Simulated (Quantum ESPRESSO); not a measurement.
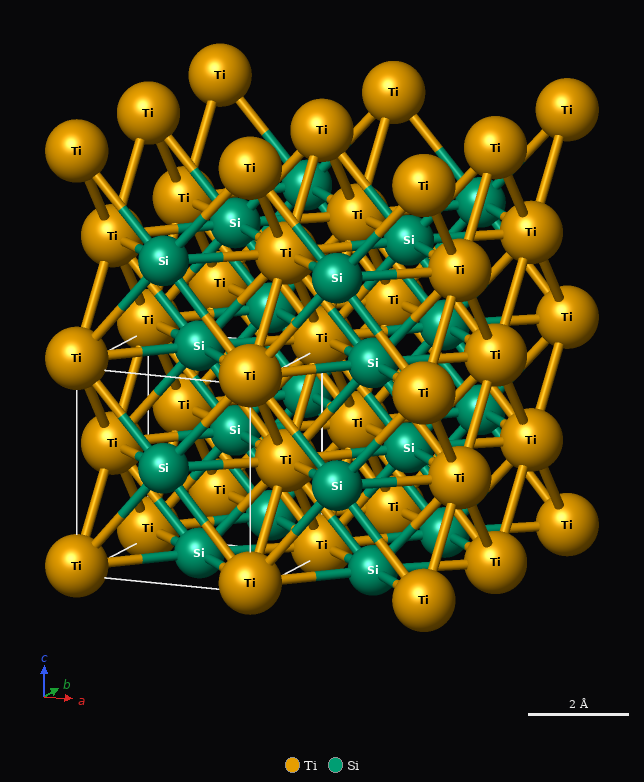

*The input geometry (ball-and-stick view of the cell 2 times as large as that of the calculation, set on its symmetry axes, repeated 2 × 2 × 2, seen slightly off an axis). An atom can appear more than once, as a periodic image.*

**Run report: TiSi, relaxation of cell and atoms**

- system: TiSi (Amm2, 2 atoms in the cell)
- method: Kohn-Sham DFT of a periodic cell, PBEsol with D3(BJ), GBRV 1.5 PBEsol, no spin polarisation (Quantum ESPRESSO 7.5)

The structure derives from a Materials Project entry.

**Output**
```
This program is part of the open-source Quantum ESPRESSO suite
     for quantum simulation of materials; please cite
         "P. Giannozzi et al., J. Phys.:Condens. Matter 21 395502 (2009);
         "P. Giannozzi et al., J. Phys.:Condens. Matter 29 465901 (2017);
         "P. Giannozzi et al., J. Chem. Phys. 152 154105 (2020);
          URL
     in publications or presentations arising from this work. More details at

     Message from routine setup:
     using ibrav=0 with symmetry is DISCOURAGED, use correct ibrav instead

     K-points division:     npool     =       2
     Subspace diagonalization in iterative solution of the eigenvalue problem:
     a serial algorithm will be used

     G-vector sticks info
     --------------------
     sticks:   dense  smooth     PW     G-vecs:    dense   smooth      PW
     Sum        1077     549    177                22795     8089    1497

     Using Slab Decomposition

     bravais-lattice index     =            0
     lattice parameter (alat)  =       7.1790  a.u.
     unit-cell volume          =     198.1909 (a.u.)^3
     number of atoms/cell      =            2
     number of atomic types    =            2
     number of electrons       =        16.00
     number of Kohn-Sham states=           14
     kinetic-energy cutoff     =      45.0000  Ry
     charge density cutoff     =     360.0000  Ry
     scf convergence threshold =      4.0E-10
     mixing beta               =       0.5000
     number of iterations used =            8  plain     mixing
     energy convergence thresh.=      1.0E-05
     force convergence thresh. =      4.0E-04
     press convergence thresh. =      3.0E-01
     Exchange-correlation= SLA  PW   PSX  PSC
                           (   1   4  10   8   0   0   0)
     nstep                     =           40

     celldm(1)=   7.178973  celldm(2)=   0.000000  celldm(3)=   0.000000
     celldm(4)=   0.000000  celldm(5)=   0.000000  celldm(6)=   0.000000

     crystal axes: (cart. coord. in units of alat)
               a(1) = (   1.000000   0.000000   0.000000 )
               a(2) = (   0.000000   0.475578   0.563177 )
               a(3) = (   0.000000  -0.475578   0.563177 )

     reciprocal axes: (cart. coord. in units 2 pi/alat)
               b(1) = (  1.000000  0.000000 -0.000000 )
               b(2) = ( -0.000000  1.051352  0.887820 )
               b(3) = (  0.000000 -1.051352  0.887820 )

     PseudoPot. # 1 for Ti read from file:
     ti_pbesol_v1.4.uspp.F.UPF
     Pseudo is Ultrasoft + core correction, Zval = 12.0
     Generated by new atomic code, or converted to UPF format
     Using radial grid of  851 points,  6 beta functions with:
                l(1) =   0
                l(2) =   0
                l(3) =   1
                l(4) =   1
                l(5) =   2
                l(6) =   2
     Q(r) pseudized with  6 coefficients,  rinner =    1.000   1.000   1.000
                                                       1.000   1.000

     PseudoPot. # 2 for Si read from file:
     si_pbesol_v1.uspp.F.UPF
     Pseudo is Ultrasoft + core correction, Zval =  4.0
     Generated by new atomic code, or converted to UPF format
     Using radial grid of  899 points,  6 beta functions with:
                l(1) =   0
                l(2) =   0
                l(3) =   1
                l(4) =   1
                l(5) =   2
                l(6) =   2
     Q(r) pseudized with  8 coefficients,  rinner =    0.900   0.900   0.900
                                                       0.900   0.900

     atomic species   valence    mass     pseudopotential
     Ti               12.00    47.86700     Ti( 1.00)
     Si                4.00    28.08500     Si( 1.00)

      4 Sym. Ops. (no inversion) found

   Cartesian axes

     site n.     atom                  positions (alat units)
         1        Ti     tau(   1) = (   0.0000000   0.0000000   0.0505012  )
         2        Si     tau(   2) = (   0.5000000   0.0000000   0.6270008  )

     --------------------------------------------
     DFT-D3 Dispersion Correction (3-body terms):
     --------------------------------------------
       Reference C6 values for interpolation:

         atom   Coordination number   C6
         Si         0.000           635.71
         Si         0.951           540.53
         Si         1.944           466.25
         Si         2.941           443.01
         Si         3.868           299.55
         Ti         0.000          2723.84
         Ti         1.830           604.00
         Ti         3.868           643.18

       Values used:

         atom   Coordination number  R0_AB[au]  C6      C8
         Ti        10.892            3.557    643.18  76289.64
         Si         8.468            3.583    299.55  21425.58

         Molecular C6 ( Ry / a.u.^6 ) =      1816.28

     number of k points=   124  Fermi-Dirac smearing, width (Ry)=  0.0037

     Number of k-points >= 100: set verbosity='high' to print them.

     Dense  grid:    22795 G-vectors     FFT dimensions: (  45,  32,  32)

     Smooth grid:     8089 G-vectors     FFT dimensions: (  32,  24,  24)

     Check: negative core charge=   -0.000009

     Initial potential from superposition of free atoms

     starting charge      14.9993, renormalised to      16.0000

     negative rho (up, down):  1.351E-03 0.000E+00
     Starting wfcs are   14 randomized atomic wfcs

     Self-consistent Calculation

     iteration #  1     ecut=    45.00 Ry     beta= 0.50
     Davidson diagonalization with overlap
     ethr =  1.00E-02,  avg # of iterations =  3.8

     negative rho (up, down):  1.466E-03 0.000E+00

     total energy              =    -128.74426394 Ry
     estimated scf accuracy    <       0.35205377 Ry

     iteration #  2     ecut=    45.00 Ry     beta= 0.50
     Davidson diagonalization with overlap
     ethr =  2.20E-03,  avg # of iterations =  2.5

     negative rho (up, down):  9.652E-04 0.000E+00

     total energy              =    -128.79247409 Ry
     estimated scf accuracy    <       0.36206072 Ry

     iteration #  3     ecut=    45.00 Ry     beta= 0.50
     Davidson diagonalization with overlap
     ethr =  2.20E-03,  avg # of iterations =  1.5

     negative rho (up, down):  7.932E-04 0.000E+00

     total energy              =    -128.86356125 Ry
     estimated scf accuracy    <       0.01205910 Ry

     iteration #  4     ecut=    45.00 Ry     beta= 0.50
     Davidson diagonalization with overlap
     ethr =  7.54E-05,  avg # of iterations =  2.7

     negative rho (up, down):  6.695E-04 0.000E+00

     total energy              =    -128.86583255 Ry
     estimated scf accuracy    <       0.00020704 Ry

     iteration #  5     ecut=    45.00 Ry     beta= 0.50
     Davidson diagonalization with overlap
     ethr =  1.29E-06,  avg # of iterations =  4.2

     negative rho (up, down):  6.286E-04 0.000E+00

     total energy              =    -128.86587955 Ry
     estimated scf accuracy    <       0.00001390 Ry

     iteration #  6     ecut=    45.00 Ry     beta= 0.50
     Davidson diagonalization with overlap
     ethr =  8.69E-08,  avg # of iterations =  2.4

     negative rho (up, down):  6.241E-04 0.000E+00

     total energy              =    -128.86588174 Ry
     estimated scf accuracy    <       0.00000060 Ry

     iteration #  7     ecut=    45.00 Ry     beta= 0.50
     Davidson diagonalization with overlap
     ethr =  3.76E-09,  avg # of iterations =  2.9

     negative rho (up, down):  6.237E-04 0.000E+00

     total energy              =    -128.86588198 Ry
     estimated scf accuracy    <       0.00000018 Ry

     iteration #  8     ecut=    45.00 Ry     beta= 0.50
     Davidson diagonalization with overlap
     ethr =  1.12E-09,  avg # of iterations =  2.0

     negative rho (up, down):  6.237E-04 0.000E+00

     total energy              =    -128.86588202 Ry
     estimated scf accuracy    <       0.00000002 Ry

     iteration #  9     ecut=    45.00 Ry     beta= 0.50
     Davidson diagonalization with overlap
     ethr =  1.22E-10,  avg # of iterations =  1.9

     negative rho (up, down):  6.237E-04 0.000E+00

     total energy              =    -128.86588203 Ry
     estimated scf accuracy    <          4.0E-10 Ry

     iteration # 10     ecut=    45.00 Ry     beta= 0.50
     Davidson diagonalization with overlap
     ethr =  2.53E-12,  avg # of iterations =  3.5

     negative rho (up, down):  6.237E-04 0.000E+00

     End of self-consistent calculation

     Number of k-points >= 100: set verbosity='high' to print the bands.

     the Fermi energy is    13.1340 ev

!    total energy              =    -128.86588203 Ry
     estimated scf accuracy    <          4.1E-11 Ry
     smearing contrib. (-TS)   =      -0.00063997 Ry
     internal energy E=F+TS    =    -128.86524206 Ry

     The total energy is F=E-TS. E is the sum of the following terms:
     one-electron contribution =     -46.46103673 Ry
     hartree contribution      =      29.96505529 Ry
     xc contribution           =     -22.31067562 Ry
     ewald contribution        =     -89.98855820 Ry
     DFT-D3 Dispersion         =      -0.07002681 Ry

     convergence has been achieved in  10 iterations

     negative rho (up, down):  6.237E-04 0.000E+00

     Forces acting on atoms (cartesian axes, Ry/au):

     atom    1 type  1   force =     0.00000000    0.00000000    0.00163865
     atom    2 type  2   force =     0.00000000   -0.00000000   -0.00163865

     Total force =     0.002317     Total SCF correction =     0.000000

     Computing stress (Cartesian axis) and pressure

     negative rho (up, down):  6.237E-04 0.000E+00
          total   stress  (Ry/bohr**3)                   (kbar)     P=      -92.62
  -0.00058331   0.00000000   0.00000000          -85.81        0.00        0.00
   0.00000000  -0.00061258   0.00000000            0.00      -90.11        0.00
   0.00000000  -0.00000000  -0.00069298            0.00       -0.00     -101.94

     BFGS Geometry Optimization
     Energy error            =      6.1E-03 Ry
     Gradient error          =      1.6E-03 Ry/Bohr
     Cell gradient error     =      1.0E+02 kbar

     number of scf cycles    =   1
     number of bfgs steps    =   0

     enthalpy           new  =    -128.8658820272 Ry

     new trust radius        =       0.0487788794 bohr
     new conv_thr            =       0.0000000004 Ry

     new unit-cell volume =    188.97818 a.u.^3 (    28.00368 Ang^3 )
     density =      4.50374 g/cm^3

CELL_PARAMETERS (bohr)
   7.074284296   0.000000000   0.000000000
   0.000000000   3.361876121   3.972989739
   0.000000000  -3.361876121   3.972989739

ATOMIC_POSITIONS (bohr)
Ti               0.0000000000        0.0000000000        0.3578761934
Si               3.5371421482        0.0000000000        4.4216304630

     NEW-OLD atomic charge density approx. for the potential
     New effective cutoffs (rho, wfc):  372.32   46.58

     Check: negative core charge=   -0.000008

     negative rho (up, down):  5.932E-04 0.000E+00

     Self-consistent Calculation

[... 93 further cycles ...]
     iteration #  1     ecut=    45.00 Ry     beta= 0.50
     Davidson diagonalization with overlap
     c_bands:  1 eigenvalues not converged
     c_bands:  1 eigenvalues not converged
     ethr =  1.00E-06,  avg # of iterations = 14.7

     negative rho (up, down):  1.393E-03 0.000E+00

     total energy              =    -128.76325888 Ry
     estimated scf accuracy    <       0.32501308 Ry

     iteration #  2     ecut=    45.00 Ry     beta= 0.50
     Davidson diagonalization with overlap
     ethr =  2.03E-03,  avg # of iterations =  2.6

     negative rho (up, down):  1.021E-03 0.000E+00

     total energy              =    -128.81297417 Ry
     estimated scf accuracy    <       0.27696696 Ry

     iteration #  3     ecut=    45.00 Ry     beta= 0.50
     Davidson diagonalization with overlap
     ethr =  1.73E-03,  avg # of iterations =  1.5

     negative rho (up, down):  8.632E-04 0.000E+00

     total energy              =    -128.86936612 Ry
     estimated scf accuracy    <       0.01007532 Ry

     iteration #  4     ecut=    45.00 Ry     beta= 0.50
     Davidson diagonalization with overlap
     ethr =  6.30E-05,  avg # of iterations =  2.1

     negative rho (up, down):  7.304E-04 0.000E+00

     total energy              =    -128.87104474 Ry
     estimated scf accuracy    <       0.00020271 Ry

     iteration #  5     ecut=    45.00 Ry     beta= 0.50
     Davidson diagonalization with overlap
     ethr =  1.27E-06,  avg # of iterations =  3.7

     negative rho (up, down):  7.007E-04 0.000E+00

     total energy              =    -128.87106693 Ry
     estimated scf accuracy    <       0.00001397 Ry

     iteration #  6     ecut=    45.00 Ry     beta= 0.50
     Davidson diagonalization with overlap
     ethr =  8.73E-08,  avg # of iterations =  2.1

     negative rho (up, down):  6.953E-04 0.000E+00

     total energy              =    -128.87106935 Ry
     estimated scf accuracy    <       0.00000119 Ry

     iteration #  7     ecut=    45.00 Ry     beta= 0.50
     Davidson diagonalization with overlap
     ethr =  7.41E-09,  avg # of iterations =  2.0

     negative rho (up, down):  6.950E-04 0.000E+00

     total energy              =    -128.87106961 Ry
     estimated scf accuracy    <       0.00000003 Ry

     iteration #  8     ecut=    45.00 Ry     beta= 0.50
     Davidson diagonalization with overlap
     ethr =  1.94E-10,  avg # of iterations =  4.0

     negative rho (up, down):  6.950E-04 0.000E+00

     total energy              =    -128.87106963 Ry
     estimated scf accuracy    <          1.1E-09 Ry

     iteration #  9     ecut=    45.00 Ry     beta= 0.50
     Davidson diagonalization with overlap
     ethr =  6.79E-12,  avg # of iterations =  2.6

     negative rho (up, down):  6.950E-04 0.000E+00

     total energy              =    -128.87106963 Ry
     estimated scf accuracy    <          1.1E-10 Ry

     iteration # 10     ecut=    45.00 Ry     beta= 0.50
     Davidson diagonalization with overlap
     ethr =  6.74E-13,  avg # of iterations =  2.0

     negative rho (up, down):  6.950E-04 0.000E+00

     End of self-consistent calculation

     Number of k-points >= 100: set verbosity='high' to print the bands.

     the Fermi energy is    14.4527 ev

!    total energy              =    -128.87106963 Ry
     estimated scf accuracy    <          1.1E-12 Ry
     smearing contrib. (-TS)   =      -0.00058577 Ry
     internal energy E=F+TS    =    -128.87048386 Ry

     The total energy is F=E-TS. E is the sum of the following terms:
     one-electron contribution =     -43.64901603 Ry
     hartree contribution      =      29.36741854 Ry
     xc contribution           =     -22.43833724 Ry
     ewald contribution        =     -92.07553013 Ry
     DFT-D3 Dispersion         =      -0.07501900 Ry

     convergence has been achieved in  10 iterations

     negative rho (up, down):  6.950E-04 0.000E+00

     Forces acting on atoms (cartesian axes, Ry/au):

     atom    1 type  1   force =     0.00000000   -0.00000000   -0.00000102
     atom    2 type  2   force =    -0.00000000    0.00000000    0.00000102

     Total force =     0.000001     Total SCF correction =     0.000000

     Computing stress (Cartesian axis) and pressure

     negative rho (up, down):  6.950E-04 0.000E+00
          total   stress  (Ry/bohr**3)                   (kbar)     P=        0.11
   0.00000087  -0.00000000  -0.00000000            0.13       -0.00       -0.00
   0.00000000   0.00000097   0.00000000            0.00        0.14        0.00
   0.00000000  -0.00000000   0.00000035            0.00       -0.00        0.05

=------------------------------------------------------------------------------=
   JOB DONE.
=------------------------------------------------------------------------------=
```

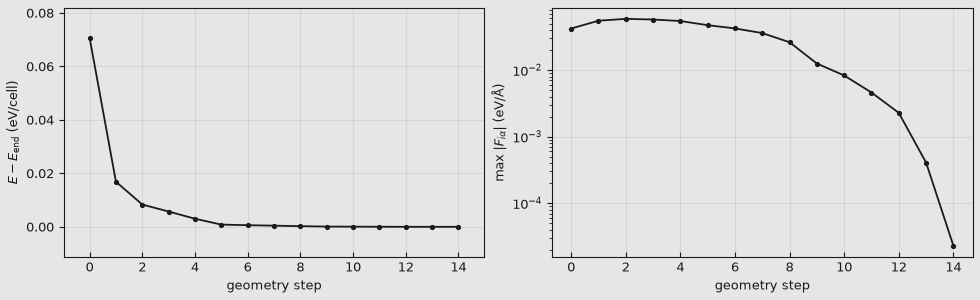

*Progress of the relaxation, step by step (steps are counted from 0).*

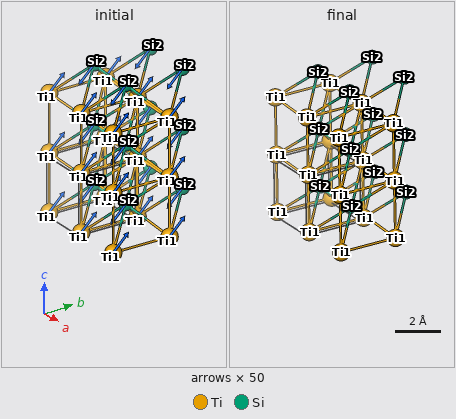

*Before (left) and after (right) the relaxation, at one scale (ball-and-stick view of the cell of the calculation, repeated 2 × 2 × 3, seen slightly off an axis). The blue arrows give the displacements (without the part carried along by the change of the cell), magnified 50 times.*

The largest moves relative to the cell, 0.024 Å, are those of Ti1 and Si2. Largest moves by element: Ti 0.024 Å, Si 0.024 Å. The volume changes by −7.3 %, with a 3.799 → 3.776 Å (−0.6 %), b = c 2.800 → 2.696 Å (−3.7 %), α 80.4° → 82.6°. Among the contacts that change: Ti1–Si2 2.899 → 2.769 Å, Ti1–Ti1 2.800 → 2.696 Å. The space group (tolerance 0.01 Å) goes from Amm2 (No. 38) to Cmmm (No. 65). Over 14 geometry steps the energy falls by 70.7 meV per cell of the calculation. Largest force component: 0.042 eV/Å at the start, under 0.0001 eV/Å at the end. (Atoms are counted from 1 in the order of the input.)

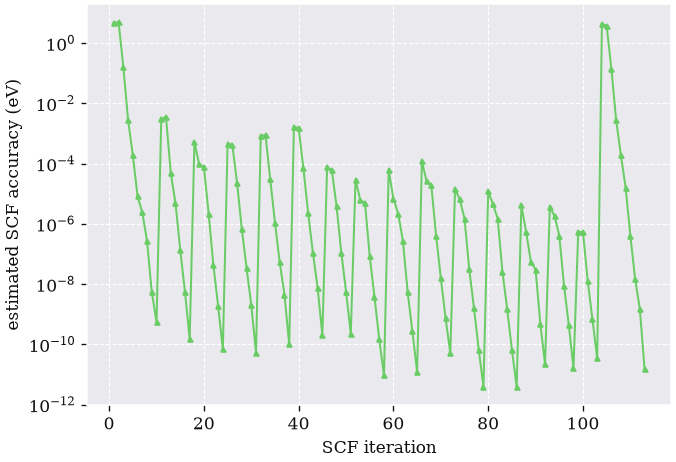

*Convergence of the self-consistent field: estimated SCF accuracy against the iteration.*

The field takes 113 iterations in all.

The run was set up as follows.

**The input**
```
&CONTROL
  calculation = 'vc-relax'
  prefix = 'pwscf'
  outdir = './tmp'
  pseudo_dir = './pseudo'
  tprnfor = .true.
  tstress = .true.
  disk_io = 'low'
  nstep = 40
  forc_conv_thr = 0.0004
  etot_conv_thr = 1d-05
/
&SYSTEM
  ibrav = 0
  nat = 2
  ntyp = 2
  ecutwfc = 45
  ecutrho = 360
  nbnd = 14
  occupations = 'smearing'
  smearing = 'fd'
  degauss = 0.00367493
  vdw_corr = 'grimme-d3'
  dftd3_version = 4
/
&ELECTRONS
  conv_thr = 4d-10
  electron_maxstep = 120
  mixing_beta = 0.5
/
&IONS
  ion_dynamics = 'bfgs'
/
&CELL
  cell_dynamics = 'bfgs'
  press = 0
  press_conv_thr = 0.3
/
ATOMIC_SPECIES
Ti    47.8670 ti_pbesol_v1.4.uspp.F.UPF
Si    28.0850 si_pbesol_v1.uspp.F.UPF
CELL_PARAMETERS bohr
   7.1789731714    0.0000000000    0.0000000000
   0.0000000000    3.4141625202    4.0430331388
   0.0000000000   -3.4141625202    4.0430331388
ATOMIC_POSITIONS bohr
Ti     0.0000000000    0.0000000000    0.3625468676
Si     3.5894865857    0.0000000000    4.5012219984
K_POINTS automatic
7 10 10 0 0 0
```

Command:
```bash
OMP_NUM_THREADS=1 mpirun -n 2 pw.x -nk 2 -in pw.in > pw.out
```

**Results in brief**

| quantity | value |
| --- | --- |
| outcome | converged |
| space group (tolerance 0.01 Å) | Amm2 (38) → Cmmm (65) |
| electrons treated | 16 |
| free energy | −1753.3802 eV |
| Fermi energy | 14.453 eV |
| gap on the k-point mesh | none (metallic) |
| pressure | 0.01 GPa |
| final volume | 27.22 Å³ |
| largest force (length of the vector) at the end | under 0.001 eV/Å |
| final cell | a = 3.776 Å, b = 2.696 Å, c = 2.696 Å, α = 82.59°, β = 90.00°, γ = 90.00° |
| hardware | 2 threads of Arm Neoverse V2, 24 GiB of memory available, shared host |
| wall time | 2.5 min (CPU time 5 min) |
| peak memory | 0.22 GiB |

**Remarks**

Further notes kept with the run: SCF correction compared to forces is large. Notes on the run: negative rho.
